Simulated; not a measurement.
# CdF₂: vibrational heat capacity

CdF₂ in the cubic space group Fm3̄m; a = 5.481 Å. The phonons behind the curve were computed with PBE from force constants that density-functional perturbation theory gave on 4 × 4 × 4 wavevectors, at the computed lattice constants.

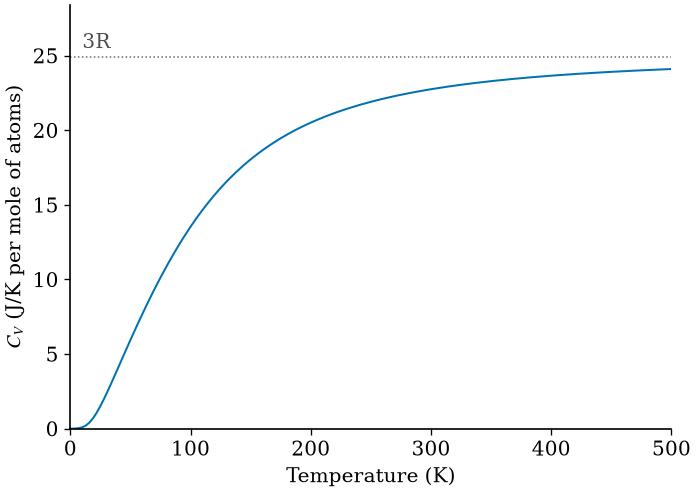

At 300 K the heat capacity is 22.8 J/K per mole of atoms, 91 % of the classical 3R = 24.9. Half of 3R is reached at 91 K and 90 % at 279 K. The highest phonon frequency is 378 cm⁻¹, which corresponds to 544 K: far below that temperature the stiffest modes are hardly excited. The calculation is harmonic and at constant volume, so a measured heat capacity at constant pressure lies somewhat higher at high temperature.

Cost of the run (DFPT phonons, PBE, CdF2, 3 atoms, k-mesh 8×8×8, cutoff 420 eV, q-mesh 4×4×4): 2.3 min of wall time on 4 threads of Arm Neoverse V1, shared host.
